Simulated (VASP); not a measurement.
**Single-point calculation of GaN**

- system: GaN (P6₃mc, 4 atoms in the cell)
- method: Kohn-Sham DFT of a periodic cell, PBE, VASP PAW PBE potentials, minimal, no spin polarisation (VASP 6.6.1)

The structure derives from an entry of the Crystallography Open Database. It belongs to a series of runs on one base structure; here: grid = ENCUT=550 k=10x10x6 ISMEAR=0 SIGMA=0.05 PREC=Accurate EDIFF=1e-07 LREAL=False ADDGRID=False LASPH=True.

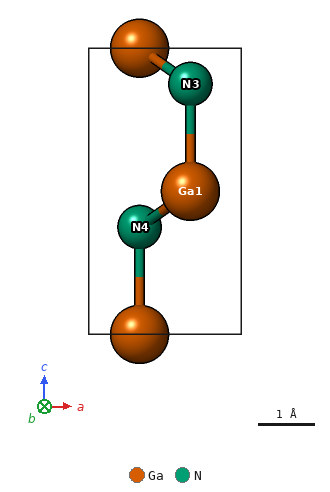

The input geometry (ball-and-stick view of the cell of the calculation, along the b axis; atoms are numbered from 1 in the order of the input). Near neighbours in the crystal (not all of them lie inside the picture): Ga has 4 N at 1.94 to 1.95 Å; N has 4 Ga at 1.94 to 1.95 Å.

## INCAR
```
PREC = Accurate
ENCUT = 550
EDIFF = 1E-7
ISMEAR = 0
SIGMA = 0.05
LREAL = F
LASPH = T
NELM = 100
ALGO = Normal
ISIF = 2
LWAVE = F
LCHARG = F
GGA = PE
ADDGRID = F
```

## KPOINTS
```
Automatic mesh
0
Gamma
  10 10 6
```

## POSCAR
```
GaN
1.0
    3.1800000000      0.0000000000      0.0000000000
   -1.5900000000      2.7539607840      0.0000000000
    0.0000000000      0.0000000000      5.1660000000
Ga N
2 2
Direct
    0.6666666667      0.3333333333      0.5000000000
    0.3333333333      0.6666666667      0.0000000000
    0.6666666667      0.3333333333      0.8750000000
    0.3333333333      0.6666666667      0.3750000000
```

Launched with:
```bash
cat potpaw_PBE.64/Ga/POTCAR potpaw_PBE.64/N/POTCAR > POTCAR
mpirun -np 1 vasp_std > vasp.out
```

## OSZICAR
```
N       E                     dE             d eps       ncg     rms          rms(c)
DAV:   1     0.660973957055E+02    0.66097E+02   -0.78746E+03  1344   0.125E+03
DAV:   2    -0.234494403540E+02   -0.89547E+02   -0.81796E+02  1888   0.233E+02
DAV:   3    -0.284140901153E+02   -0.49646E+01   -0.49319E+01  1788   0.602E+01
DAV:   4    -0.284649623600E+02   -0.50872E-01   -0.50820E-01  1560   0.646E+00
DAV:   5    -0.284657860791E+02   -0.82372E-03   -0.82359E-03  1740   0.775E-01    0.134E+01
DAV:   6    -0.243043113743E+02    0.41615E+01   -0.14825E+01  1644   0.299E+01    0.538E+00
DAV:   7    -0.242787779349E+02    0.25533E-01   -0.85095E-01  1464   0.745E+00    0.308E+00
DAV:   8    -0.242233132298E+02    0.55465E-01   -0.69127E-02  1640   0.266E+00    0.500E-01
DAV:   9    -0.242190707879E+02    0.42424E-02   -0.13563E-02  1744   0.965E-01    0.163E-01
DAV:  10    -0.242195820893E+02   -0.51130E-03   -0.16018E-03  1512   0.312E-01    0.582E-02
DAV:  11    -0.242195642380E+02    0.17851E-04   -0.13970E-04  1692   0.101E-01    0.137E-02
DAV:  12    -0.242195660095E+02   -0.17714E-05   -0.88531E-06  1512   0.270E-02    0.532E-03
DAV:  13    -0.242195658276E+02    0.18183E-06   -0.17352E-06  1684   0.102E-02    0.411E-03
DAV:  14    -0.242195658470E+02   -0.19405E-07   -0.40887E-07  1548   0.557E-03
   1 F= -.24219566E+02 E0= -.24219566E+02  d E =-.380469E-11
```

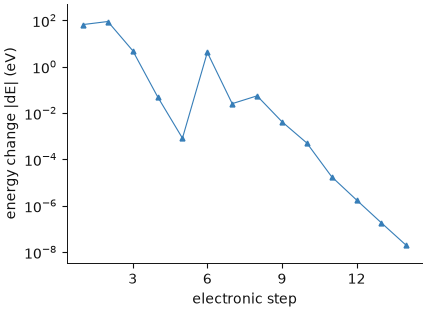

Convergence of the self-consistent field: energy change |dE| against the electronic step. It takes 14 electronic steps. The density is held fixed in the first few steps, and dE rises again when its update begins.

## Parts of OUTCAR
```
PREC = Accurate
   ENCUT = 550
   EDIFF = 1E-7
   ISMEAR = 0
   LREAL = F
   LASPH = T
   NELM = 100
   ISIF = 2
   GGA = PE

 Found     56 irreducible k-points:

 Following reciprocal coordinates:
            Coordinates               Weight
  0.000000  0.000000  0.000000      1.000000
  0.100000  0.000000  0.000000      6.000000
  0.200000  0.000000  0.000000      6.000000
  0.300000  0.000000  0.000000      6.000000
  0.400000  0.000000  0.000000      6.000000
  0.500000  0.000000  0.000000      3.000000
   k-points           NKPTS =     56   k-points in BZ     NKDIM =     56   number of bands    NBANDS=     12
   number of dos      NEDOS =    301   number of ions     NIONS =      4
   total plane-waves  NPLWV =  23040
   dimension x,y,z NGX =    24 NGY =   24 NGZ =   40
   dimension x,y,z NGXF=    48 NGYF=   48 NGZF=   80
   ions per type =               2   2
   NGX,Y,Z   is equivalent  to a cutoff of  12.55, 12.55, 12.87 a.u.
   NGXF,Y,Z  is equivalent  to a cutoff of  25.09, 25.09, 25.74 a.u.
 SYSTEM =  unknown system
   PREC   = accura    normal or accurate (medium, high low for compatibility)
   ISTART =      0    job   : 0-new  1-cont  2-samecut
   ICHARG =      2    charge: 1-file 2-atom 10-const
   ISPIN  =      1    spin polarized calculation?
   LNONCOLLINEAR =      F non collinear calculations
   LSORBIT =      F    spin-orbit coupling
   LASPH  =      T    aspherical Exc in radial PAW
   ENCUT  =  550.0 eV  40.42 Ry    6.36 a.u.   6.08  6.08  9.88*2*pi/ulx,y,z
   NELM   =    100;   NELMIN=  2; NELMDL= -5     # of ELM steps
   EDIFF  = 0.1E-06   stopping-criterion for ELM
   LREAL  =      F    real-space projection
   EDIFFG = 0.1E-05   stopping-criterion for IOM
   NSW    =      0    number of steps for IOM
   IBRION =     -1    ionic relax: 0-MD 1-quasi-New 2-CG
   NFREE  =      0    steps in history (QN), initial steepest desc. (CG)
   ISIF   =      2    stress and relaxation
   ISYM   =      2    0-nonsym 1-usesym 2-fastsym
   POTIM  = 0.5000    time-step for ionic-motion
   TEBEG  =    0.0;   TEEND  =   0.0 temperature during run
   PSTRESS=    0.0 pullay stress
   NELECT =      16.0000    total number of electrons
   NUPDOWN=      -1.0000    fix difference up-down
   EMIN   =  10.00;   EMAX   =-10.00  energy-range for DOS
   EFERMI =   0.00;   METHOD = LEGACY
   ISMEAR =     0;   SIGMA  =   0.05  broadening in eV -4-tet -1-fermi 0-gaus
   EFERMI_NEDOS =   21; number of points for ismear=-14 and -15
   IALGO  =     38    algorithm
   IMIX   =      4    mixing-type and parameters
     AMIX     =   0.40;   BMIX     =  1.00
     AMIX_MAG =   1.60;   BMIX_MAG =  1.00
  volume/ion in A,a.u.               =      11.31        76.33
  Fermi-wavevector in a.u.,A,eV,Ry     =   1.157715  2.187764 18.235949  1.340304
  Thomas-Fermi vector in A             =   2.294324
   LORBIT       =      0    0 simple, 1 ext, 2 COOP (PROOUT), +10 PAW based schemes
   GGA     = PE    functional components
   LHFCALC =     F    Hartree Fock is set to
   AEXX    =    0.0000 exact exchange contribution
   IVDW    =     0    specifies the selected vdW correction
   LEPSILON=     F    determine dielectric tensor
   LRPA    =     F    only Hartree local field effects (RPA)
 non-spin polarized calculation
 Gauss-broadening in eV      SIGMA  =   0.05
  energy-cutoff  :      550.00
  volume of cell :       45.24
 maximum number of plane-waves:      1341
   NGX = 13   NGY = 13   NGZ = 19

 number of electron      16.0000002 magnetization

 Free energy of the ion-electron system (eV)
  ---------------------------------------------------
  ext. energy  EPLUGINS =         0.00000000
  ---------------------------------------------------
  free energy    TOTEN  =       -24.21956585 eV

  energy without entropy =      -24.21956585  energy(sigma->0) =      -24.21956585

 E-fermi :   3.2796     XC(G=0): -10.9090     alpha+bet :-11.1852

 val. band max:        3.0733155184   @ k =   0.0000   0.0000   0.0000
 cond. band min:       5.1286003858   @ k =   0.0000   0.0000   0.0000
 fundamental gap:      2.0552848673
 Fermi energy:         3.2796094916

 k-point     1 :       0.0000    0.0000    0.0000
  band No.  band energies     occupation
      1     -12.9211      2.00000
      2     -10.5061      2.00000
      3      -3.9987      2.00000
      4       2.0248      2.00000
      5       2.0248      2.00000
      6       3.0146      2.00000
      7       3.0733      2.00000
      8       3.0733      2.00000
      9       5.1286      0.00000
     10       7.4920      0.00000
     11      12.3970      0.00000
     12      13.1276      0.00000

 k-point     2 :       0.1000    0.0000    0.0000
  band No.  band energies     occupation
      1     -12.7832      2.00000
      2     -10.4153      2.00000
      3      -3.8563      2.00000
      4       1.3001      2.00000
      5       1.8184      2.00000
      6       2.2350      2.00000
      7       2.9148      2.00000
      8       2.9873      2.00000
      9       5.8833      0.00000
     10       8.0916      0.00000
     11      12.0881      0.00000
     12      12.4965      0.00000

 k-point     3 :       0.2000    0.0000    0.0000
  band No.  band energies     occupation
      1     -12.3819      2.00000
      2     -10.1729      2.00000
      3      -3.4523      2.00000
      4      -0.2048      2.00000
      5       0.8566      2.00000
      6       1.3426      2.00000
      7       2.5896      2.00000
      8       2.7441      2.00000
      9       7.0070      0.00000
     10       9.0280      0.00000
     11      11.0044      0.00000
     12      11.9547      0.00000

 k-point     4 :       0.3000    0.0000    0.0000
  band No.  band energies     occupation
      1     -11.7655      2.00000
      2      -9.8846      2.00000
      3      -2.9352      2.00000
      4      -1.6015      2.00000
      5      -0.4942      2.00000
      6       0.8379      2.00000
      7       2.0133      2.00000
      8       2.4370      2.00000
      9       7.8870      0.00000
     10       9.0704      0.00000
     11      10.1593      0.00000
     12      11.6646      0.00000

 k-point     5 :       0.4000    0.0000    0.0000
  band No.  band energies     occupation
      1     -11.0614      2.00000
      2      -9.7464      2.00000
      3      -3.1156      2.00000
      4      -1.9393      2.00000
      5      -1.3531      2.00000
      6       0.4748      2.00000
      7       1.2648      2.00000
      8       2.1934      2.00000
      9       8.2410      0.00000
     10       8.8416      0.00000
     11       9.4697      0.00000
     12      11.7439      0.00000

 k-point     6 :       0.5000    0.0000    0.0000
  band No.  band energies     occupation
      1     -10.6511      2.00000
      2      -9.8061      2.00000
      3      -3.3976      2.00000
      4      -2.1960      2.00000
      5      -1.1613      2.00000
      6       0.3443      2.00000
      7       0.8053      2.00000
      8       2.1022      2.00000
      9       8.2512      0.00000
     10       8.7877      0.00000
     11       9.2319      0.00000
     12      11.8487      0.00000

 [... further k-points ...]

------------------------ aborting loop because EDIFF is reached ----------------------------------------

  FORCE on cell =-STRESS in cart. coord.  units (eV):
  Direction    XX          YY          ZZ          XY          YZ          ZX
  --------------------------------------------------------------------------------------
  -------------------------------------------------------------------------------------
  Total        3.6469332      3.6469332      4.2321854      0.0000000     -0.0000000      0.0000000
  in kB      129.1513984    129.1513984    149.8773443      0.0000000     -0.0000000      0.0000000
  external PRESSURE =     136.0600470 kB  Pullay stress =       0.0000000 kB

 VOLUME and BASIS-vectors are now :
 -----------------------------------------------------------------------------
  energy-cutoff  :      550.00
  volume of cell :       45.24
      direct lattice vectors                 reciprocal lattice vectors
     3.180000000  0.000000000  0.000000000     0.314465409  0.181556688  0.000000000
    -1.590000000  2.753960784  0.000000000     0.000000000  0.363113377  0.000000000
     0.000000000  0.000000000  5.166000000     0.000000000  0.000000000  0.193573364

 POSITION                                       TOTAL-FORCE (eV/Angst)
 -----------------------------------------------------------------------------------
      1.59000      0.91799      2.58300         0.000000     -0.000000     -0.171913
     -0.00000      1.83597      0.00000        -0.000000     -0.000000     -0.171913
      1.59000      0.91799      4.52025         0.000000      0.000000      0.171913
     -0.00000      1.83597      1.93725        -0.000000     -0.000000      0.171913
 -----------------------------------------------------------------------------------
    total drift:                               -0.000000      0.000000     -0.000892

  FREE ENERGIE OF THE ION-ELECTRON SYSTEM (eV)
  ---------------------------------------------------
  free  energy   TOTEN  =       -24.2195658470 eV

  energy  without entropy=      -24.2195658470  energy(sigma->0) =      -24.21956585
```

## CONTCAR
```
GaN
   1.00000000000000
     3.1800000000000002    0.0000000000000000    0.0000000000000000
    -1.5900000000000001    2.7539607840000002    0.0000000000000000
     0.0000000000000000    0.0000000000000000    5.1660000000000004
  Ga              N
     2     2
Direct
     0.6666666667000030    0.3333333332999970    0.5000000000000000
     0.3333333332999970    0.6666666667000030    0.0000000000000000
     0.6666666667000030    0.3333333332999970    0.8750000000000000
     0.3333333332999970    0.6666666667000030    0.3750000000000000

  0.00000000E+00  0.00000000E+00  0.00000000E+00
  0.00000000E+00  0.00000000E+00  0.00000000E+00
  0.00000000E+00  0.00000000E+00  0.00000000E+00
  0.00000000E+00  0.00000000E+00  0.00000000E+00
```

## Results in brief

- outcome: converged
- space group (tolerance 0.01 Å): P6₃mc (186)
- electrons treated: 16
- free energy: −24.2196 eV
- Fermi energy: 3.280 eV
- gap on the k-point mesh: 2.06 eV
- pressure: 13.61 GPa
- largest force (length of the vector): 0.172 eV/Å
- hardware: 1 thread of Intel Xeon (Granite Rapids), 120 GiB of memory available, shared host
- wall time: 15 s
- peak memory: 0.18 GiB

## Remarks

Settings chosen away from the usual ones: grid = ENCUT=550 k=10x10x6 ISMEAR=0 SIGMA=0.05 PREC=Accurate EDIFF=1e-07 LREAL=False ADDGRID=False LASPH=True. The settings depart from the standard set-up of this series, which can bear on the numbers.
